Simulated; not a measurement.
**Run report: TiMoS4, single-point calculation**

- system: TiMoS4 (F-43m, 6 atoms in the cell)
- method: DFT, PBE, plane waves, PAW, spin-polarised

The structure was made by a generator, so it may or may not be a known phase. Figures and captions count atoms from 1; the log counts them from 0 in places.

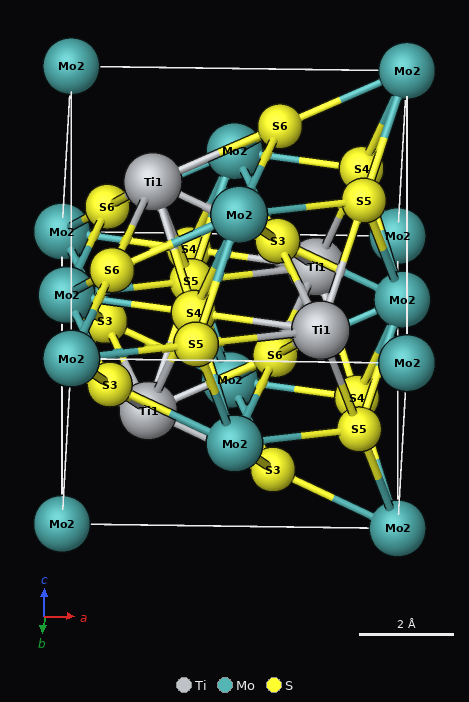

Fig. 1: The structure as given in the input (ball-and-stick view of the cell 4 times as large as that of the calculation, set on its symmetry axes, seen at an oblique angle; atoms are numbered from 1 in the order of the input). An atom can appear more than once, as a periodic image.

**Key numbers**

- outcome: converged
- space group (tolerance 0.01 Å): F-43m (216)
- electrons treated: 50
- free energy: −11058.1277 eV
- Fermi energy: 13.716 eV
- gap on the k-point mesh: none (metallic)
- net moment of the cell: 0.00 μB
- integrated absolute moment: 0.00 μB
- pressure: 0.03 GPa
- largest force (length of the vector): 0.013 eV/Å
- hardware: 1 thread of Arm Neoverse V1, 24 GiB of memory available, shared host
- wall time: 24 s
- peak memory: 0.39 GiB

**Notes**

Settings chosen away from the usual ones: kpoints.mp_grid.grid set to [7, 7, 7] (from [10, 10, 10]). These settings are looser than, or depart from, a standard set-up, so the numbers are not reference values for this system. Warnings of the run: some starting moments were not kept.

**The input**
```yaml
crystal:
  lattice:
    - [0.0, 3.5759988245, 3.5759988245]
    - [3.5759988245, 0.0, 3.5759988245]
    - [3.5759988245, 3.5759988245, 0.0]
  atoms:
    - { symbol: Ti, position: [0.25, 0.25, 0.25], spin: 0.35 }
    - { symbol: Mo, position: [0.0, 0.0, 0.0] }
    - { symbol: S, position: [0.6249854787, 0.6249854787, 0.6249854787] }
    - { symbol: S, position: [0.6249854787, 0.6249854787, 0.125043564] }
    - { symbol: S, position: [0.6249854787, 0.125043564, 0.6249854787] }
    - { symbol: S, position: [0.125043564, 0.6249854787, 0.6249854787] }
basis:
  ecutwfc: 420
kpoints:
  mp_grid: { grid: [7, 7, 7] }
hamiltonian:
  xc: pbe
scf:
  occupations: { method: gaussian, width: 0.1 }
output:
  forces: true
  eigenvalues: true
  stress: true
magnetization:
  spin_polarized: true
```

Run as:
```bash
dft run input.yaml --threads 1 --pin off --max-ram 2560MiB --backend cpu --events-out ev --progress --plain --runs-dir out
```

**The program's output**
```
Engine: dft, aarch64-unknown-linux-gnu
Pseudopotentials: kind: paw
Pseudopotential: Ti, paw, valence charge 12, recommended cutoff 420 eV (normal), Ti.paw
Pseudopotential: Mo, paw, valence charge 14, recommended cutoff 420 eV (normal), Mo.paw
Pseudopotential: S, paw, valence charge 6, recommended cutoff 420 eV (normal), S.paw
Functional definition: PBE
  parameter kappa = 0.804
  parameter beta = 0.06672455060314922
  exchange = pbe_x(kappa = kappa, mu = beta*pi^2/3)
  correlation = pbe_c(beta = beta)
Crystal: 6 atoms, lattice volume = 91.458 Å³
Basis set: ecut = 420 eV, 1807 PW (Γ), exchange–correlation on 72×72×72 points (8 copies of the dense FFT grid, shifted against one another)
Bands: 32, of which v1, the nominal top of the filled ones, is band 25 counted from 1 (24 counted from 0)
Symmetry: 24 space group operations
Space group: F-43m (ITA 216), of the structure as read, at distance tolerance 4.5e-5 Å
Magnetic group: BNS 216.74 (UNI 1576), of the structure as read, at distance tolerance 4.5e-5 Å
k-points: 20 of 343 (time reversal used)
Non-local potential: Ti, projectors of the file, l = 0: 3, l = 1: 2, l = 2: 3, l = 3: 1
Non-local potential: Mo, projectors of the file, l = 0: 3, l = 1: 2, l = 2: 2, l = 3: 1
Non-local potential: S, projectors of the file, l = 0: 2, l = 1: 2, l = 2: 2
PAW form: soft (Blöchl's): semilocal exchange-correlation on the pseudo side does not see the compensation charge
PAW one-centre angular grid: Ti, 590 points (default); XC on 64 Gauss nodes
PAW one-centre angular grid: Mo, 590 points (default); XC on 64 Gauss nodes
PAW one-centre angular grid: S, 110 points (default); XC on 64 Gauss nodes
Initial density: superposition of atomic densities (chi_scale 0.1, normalization cell, long waves kept (reshape's long-wave potential 0.00 eV rms))
Starting moments: Σ|m| = 0.35 μB on 1 of 6 sites
Initial wavefunctions: pseudopotential atomic-orbital guess
Functional: x = pbe(κ = 0.804, μ = 0.2195149727645171), c = pbe(β = 0.06672455060314922)
SCF iter   1: F=—  HF=-11059.630335 eV  |F-HF|=—  |Δ(HF+E_count)|=         —  Δρ=5.71e-2 (↑5.61e-2 ↓5.71e-2)  dr2=2.70e1  dr2_m=2.02e-3  M=0.238 μB ∫|m|=0.308 μB  β_m=0.30  ethr=3.10e-3  ⟨swp⟩=5.0  Hψ=5456  notcnv=0
Mixer restart at iter 1: flushing history
preconditioner: auto → Kerker (q_TF=auto, 2.467 Å⁻¹)  [metal: Δε(μ)=0.002 eV  Ē_g=7.621 eV  σ=0.100 eV  W_gap=0.01  n_scr=14 (ndim 8)  ℏωp=22.6 eV  f_vac=0.000  D(μ)=5.77/eV (n_scr^D=58)]
spin=Collinear: Kerker preconditioning applied to the charge; magnetization (m = ρ↑ − ρ↓) channel mixes plain (no charge-response kernel on spin).
SCF iter   2: F=—  HF=-11058.514809 eV  |F-HF|=—  |Δ(HF+E_count)|=    1.12e0  Δρ=2.12e-2 (↑1.71e-2 ↓2.12e-2)  dr2=3.18e0  dr2_m=1.59e-2  M=0.131 μB ∫|m|=0.182 μB  β_m=0.35  ethr=3.10e-3  ⟨swp⟩=3.0  Hψ=2926  notcnv=0  defer=56
SCF iter   3: F=—  HF=-11058.313830 eV  |F-HF|=—  |Δ(HF+E_count)|=   2.01e-1  Δρ=1.07e-2 (↑1.04e-2 ↓1.07e-2)  dr2=8.64e-1  dr2_m=7.33e-3  M=0.100 μB ∫|m|=0.174 μB  β_m=0.62  ethr=3.10e-3  ⟨swp⟩=3.0  Hψ=1975  notcnv=0  defer=58
SCF iter   4: F=—  HF=-11058.102506 eV  |F-HF|=—  |Δ(HF+E_count)|=   2.11e-1  Δρ=4.23e-3 (↑4.23e-3 ↓2.44e-3)  dr2=3.63e-2  dr2_m=2.23e-3  M=0.036 μB ∫|m|=0.143 μB  β_m=0.80  ethr=1.73e-3  ⟨swp⟩=3.4  Hψ=2395  notcnv=0  defer=61
SCF iter   5: F=—  HF=-11058.131076 eV  |F-HF|=—  |Δ(HF+E_count)|=   2.86e-2  Δρ=2.79e-3 (↑2.79e-3 ↓2.51e-3)  dr2=5.95e-2  dr2_m=2.54e-4  M=-0.002 μB ∫|m|=0.099 μB  β_m=0.80  ethr=7.25e-5  ⟨swp⟩=2.2  Hψ=2540  notcnv=0  defer=63
SCF iter   6: F=—  HF=-11058.128293 eV  |F-HF|=—  |Δ(HF+E_count)|=   2.78e-3  Δρ=1.49e-3 (↑1.30e-3 ↓1.49e-3)  dr2=1.39e-2  dr2_m=2.08e-4  M=-0.011 μB ∫|m|=0.088 μB  β_m=0.77  ethr=7.25e-5  ⟨swp⟩=2.0  Hψ=1613  notcnv=0  defer=63
SCF iter   7: F=—  HF=-11058.127585 eV  |F-HF|=—  |Δ(HF+E_count)|=   7.08e-4  Δρ=8.54e-4 (↑5.40e-4 ↓8.54e-4)  dr2=3.46e-3  dr2_m=6.61e-5  M=-0.018 μB ∫|m|=0.076 μB  β_m=0.89  ethr=2.78e-5  ⟨swp⟩=1.0  Hψ=1280  notcnv=0  defer=63
SCF iter   8: F=—  HF=-11058.127641 eV  |F-HF|=—  |Δ(HF+E_count)|=   5.61e-5  Δρ=2.28e-4 (↑2.28e-4 ↓1.77e-4)  dr2=1.48e-4  dr2_m=1.73e-5  M=-0.023 μB ∫|m|=0.066 μB  β_m=0.94  ethr=6.92e-6  ⟨swp⟩=2.0  Hψ=1467  notcnv=0  defer=63
SCF iter   9: F=—  HF=-11058.127646 eV  |F-HF|=—  |Δ(HF+E_count)|=   5.57e-6  Δρ=1.41e-4 (↑7.84e-5 ↓1.41e-4)  dr2=6.71e-5  dr2_m=4.28e-6  M=-0.024 μB ∫|m|=0.058 μB  β_m=0.97  ethr=2.96e-7  ⟨swp⟩=2.0  Hψ=1506  notcnv=0  defer=63
SCF iter  10: F=—  HF=-11058.127645 eV  |F-HF|=—  |Δ(HF+E_count)|=   8.07e-7  Δρ=4.28e-5 (↑3.02e-5 ↓4.28e-5)  dr2=5.18e-7  dr2_m=1.08e-6  M=-0.023 μB ∫|m|=0.050 μB  β_m=0.99  ethr=1.34e-7  ⟨swp⟩=1.9  Hψ=1426  notcnv=0  defer=63
SCF iter  11: F=—  HF=-11058.127649 eV  |F-HF|=—  |Δ(HF+E_count)|=   3.65e-6  Δρ=3.00e-5 (↑3.00e-5 ↓2.78e-5)  dr2=1.93e-7  dr2_m=6.71e-7  M=-0.020 μB ∫|m|=0.042 μB  β_m=0.99  ethr=1.04e-9  ⟨swp⟩=2.9  Hψ=2416  notcnv=0  defer=63
SCF iter  12: F=—  HF=-11058.127652 eV  |F-HF|=—  |Δ(HF+E_count)|=   3.32e-6  Δρ=2.72e-5 (↑2.72e-5 ↓2.17e-5)  dr2=3.27e-7  dr2_m=4.57e-7  M=-0.017 μB ∫|m|=0.035 μB  β_m=0.45  ethr=3.87e-10  ⟨swp⟩=3.0  Hψ=2482  notcnv=0  defer=63
SCF iter  13: F=—  HF=-11058.127657 eV  |F-HF|=—  |Δ(HF+E_count)|=   4.35e-6  Δρ=1.74e-5 (↑1.32e-5 ↓1.74e-5)  dr2=2.02e-7  dr2_m=1.76e-7  M=-0.010 μB ∫|m|=0.021 μB  β_m=0.88  ethr=3.87e-10  ⟨swp⟩=3.0  Hψ=3218  notcnv=0  defer=63
SCF iter  14: F=—  HF=-11058.127659 eV  |F-HF|=—  |Δ(HF+E_count)|=   2.64e-6  Δρ=3.95e-6 (↑3.35e-6 ↓3.95e-6)  dr2=3.40e-9  dr2_m=1.05e-8  M=-0.002 μB ∫|m|=0.005 μB  β_m=0.94  ethr=3.87e-10  ⟨swp⟩=3.0  Hψ=3305  notcnv=0  defer=63
SCF iter  15: F=—  HF=-11058.127659 eV  |F-HF|=—  |Δ(HF+E_count)|=   1.47e-7  Δρ=9.36e-7 (↑7.89e-7 ↓9.36e-7)  dr2=1.62e-9  dr2_m=4.34e-10  M=-0.000 μB ∫|m|=0.001 μB  β_m=0.97  ethr=6.81e-12  ⟨swp⟩=3.9  Hψ=3399  notcnv=0  defer=63
SCF iter  16: F=-11058.127659 eV  HF=-11058.127659 eV  |F-HF|=3.51e-10  |Δ(HF+E_count)|=   4.46e-9  Δρ=2.64e-7 (↑2.48e-7 ↓2.64e-7)  dr2=3.95e-10  dr2_m=1.20e-11  M=-0.000 μB ∫|m|=0.000 μB  ethr=3.24e-12  ⟨swp⟩=6.0  Hψ=5225  notcnv=0
SCF 1 converged in 16 iterations: F = -11058.127659 eV  dr2 = 3.95e-10
  greatest PAW one-centre occupation: 0.999 electrons in one spin orbital (limit 2), on the Ti atom at site 0 (counted from 0), in its partial waves of l = 0
```

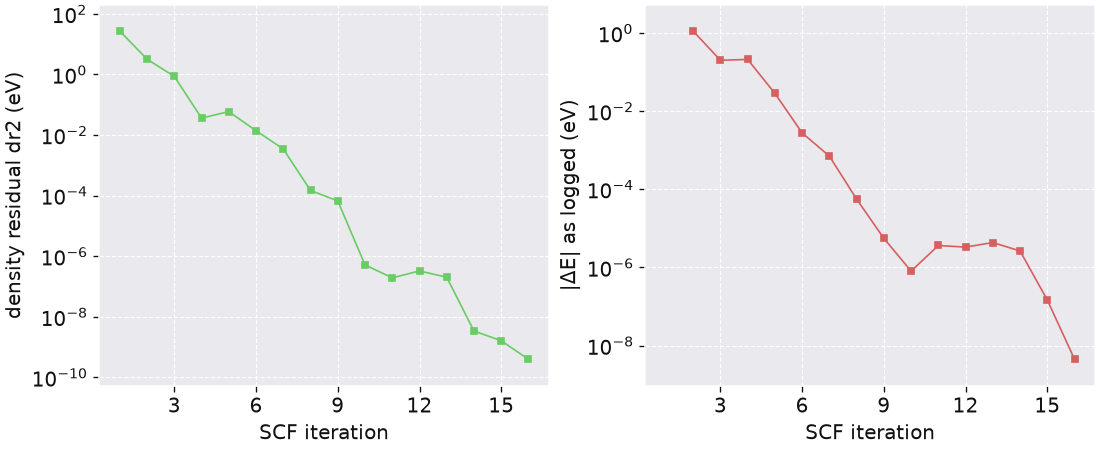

Fig. 2: Convergence of the self-consistent field: density residual dr2 and size of the energy change against the SCF iteration. The residual falls almost steadily, with no more than small rises.

```
WARN: the starting moments were not kept: the SCF closed with an absolute magnetisation of 1.0e-4 μB, where they sum to 0.35 μB in size (1 site). That is at most 0.1 of that sum. Measured as dr2_m measures the in/out step, that magnetisation stands 1.9e-9 eV from none, at or under the dr2_threshold of 1.0e-7 eV: it is no larger than a step whose dr2_m would equal this threshold. The system may hold no moment; this SCF shows only that its start led to no more than that. To try another start: raise the starting moments (crystal.atoms[].spin, magnetization.per_species, magnetization.initial_magnetization, or on a non-collinear deck that types none of these the spinor_matrix: blocks that start its atoms; where the total moment is fixed, keep their sum and leave initial_magnetization as it is; typed ones take the place of any that the run laid by itself, positive ones on a crystal's lanthanoids without a Hubbard term where scf.initial_density.shell_occupations: [] is typed) or, if the notice of its spin-set hold's release reads "site moments contracting" or "site moments show no strong build", lengthen the hold (scf.mixing.spin_hold: { on: { confirm: 4 } }). Each may lead to a state that holds a moment. A second SCF, from the converged charge density, with the starting moments and any scf.initial_density.shell_occupations laid on it anew, would have followed, and was not run: the deck does not ask for one (magnetization.retry_lost_moments is false, the default). To let it run, set magnetization.retry_lost_moments: true and run the deck again, where that key's refused combinations let it; where memory then withholds it, that run's warning says so.
SCF converged after 16 iterations
Magnetization: -0.0001 μB (25.0000 up, 25.0000 down)
Absolute magnetization: 0.0001 μB (∫|ρ↑−ρ↓|, with the PAW one-centre terms)
Spin contamination: 0.0000 ħ² per cell (⟨S²⟩ above its minimum at these occupations)
Per-site moments (μB) at R_I (Å): [(1.9313680041202928e-5, 1.2230749902064422), (-6.488697227447656e-5, 1.2231008241801737), (-3.581268576185232e-7, 1.0429316979788716), (-3.5812685741451053e-7, 1.0429316979788716), (-3.5812685746916623e-7, 1.0429316979788716), (-3.581268574400945e-7, 1.0429316979788716)]
Free energy (F): -11058.127659 eV
Harris-Foulkes:  -11058.127659 eV  (|F-HF|=3.51e-10)
Internal energy: -11058.097640 eV  (E = F + TS)
E sigma→0 (E₀):  -11058.112650 eV
Entropy (-TS):   -0.030020 eV (-5.003 meV/atom)
Fermi energy:    13.716349 eV
--- Per-component energies (eV) ---
  E_band       = -180.366485
  E_kinetic    = 1138.957867
  E_local      = -2133.842133  (includes V_loc(G=0)·N_el)
  E_nonlocal   = 273.111362
  E_hartree    = 788.060253
  E_xc         = -667.961574
  E_vxc        = -699.284076  (∫ρ·V_xc dr)
  E_paw        = -6650.291155  (= ΣΔE_a)
  E_vpaw       = -335.430048  (= ΣTr[D̂ρ^β])
  E_aug_tail   = 0.000169  (compensation charges beyond the density's cutoff)
  E_ewald      = -3806.132430
  E_smearing   = -0.030020  (= −TS)
  E_closure    = -0.000000  (closes the sum)
  Σ components = -11058.127659   (vs F -11058.127659, Δ=0.00e0)
--- Forces (eV/Å), atoms counted from 1 ---
  atom   1  Ti    -0.00000000     0.00000000     0.00000000
  atom   2  Mo     0.00000000    -0.00000000     0.00000000
  atom   3  S      0.00766026     0.00766026     0.00766026
  atom   4  S     -0.00766026    -0.00766026     0.00766026
  atom   5  S     -0.00766026     0.00766026    -0.00766026
  atom   6  S      0.00766026    -0.00766026    -0.00766026
  max |Σ_I F_I| component: 1.72e-16 eV/Å
--- Stress (GPa, compression-positive) ---
        0.032705       0.000000       0.000000
       -0.000000       0.032705      -0.000000
        0.000000      -0.000000       0.032705
  P = ⅓ Tr σ = 0.0327 GPa (0.327 kbar)
--- Band table (eV; the first three rows and the last of 40) ---
  k-point 0 ↑: bands = ["-47.4180", "-43.9358", "-21.5066", "-21.5066", "-21.5066", "-20.1883", "-20.1883", "-20.1883", "-4.4205", "1.1203", "1.1203", "1.1203", "3.4580", "6.1039", "6.1039", "6.1039", "7.3130", "7.3130", "11.9359", "12.9491", "12.9491", "12.9491", "14.5744", "14.5744", "14.7412", "14.7412", "14.7412", "15.1861", "15.1861", "15.1861", "15.4057", "15.4057"]
  k-point 1 ↑: bands = ["-47.4180", "-43.9358", "-21.5071", "-21.5069", "-21.5069", "-20.1887", "-20.1880", "-20.1880", "-4.2977", "0.4483", "1.0634", "1.0634", "4.0789", "6.2420", "6.2664", "6.2664", "7.4724", "7.4724", "12.3891", "12.6682", "12.6682", "12.8382", "13.9939", "13.9939", "14.4009", "14.6402", "14.6402", "14.7612", "15.0854", "15.0854", "15.2695", "15.2695"]
  k-point 2 ↑: bands = ["-47.4179", "-43.9358", "-21.5082", "-21.5076", "-21.5076", "-20.1897", "-20.1875", "-20.1875", "-3.9591", "-0.6255", "0.9445", "0.9445", "4.6524", "6.5867", "6.5867", "7.1581", "8.0189", "8.0189", "11.6595", "11.6595", "12.2468", "13.0879", "13.4406", "13.5335", "13.5335", "14.3009", "14.3009", "14.6820", "14.6820", "14.8069", "14.9194", "15.3917"]
  k-point 19 ↓: bands = ["-47.4179", "-43.9359", "-21.5119", "-21.5102", "-21.5056", "-20.1922", "-20.1866", "-20.1858", "-2.8439", "-2.2937", "0.5052", "0.6585", "6.2126", "7.1479", "7.3878", "7.5048", "8.8460", "9.2120", "10.3494", "10.6297", "11.8440", "12.3423", "12.7322", "12.8565", "13.1113", "13.3389", "13.8428", "14.1068", "14.1784", "14.5989", "15.2659", "15.3815"]
```
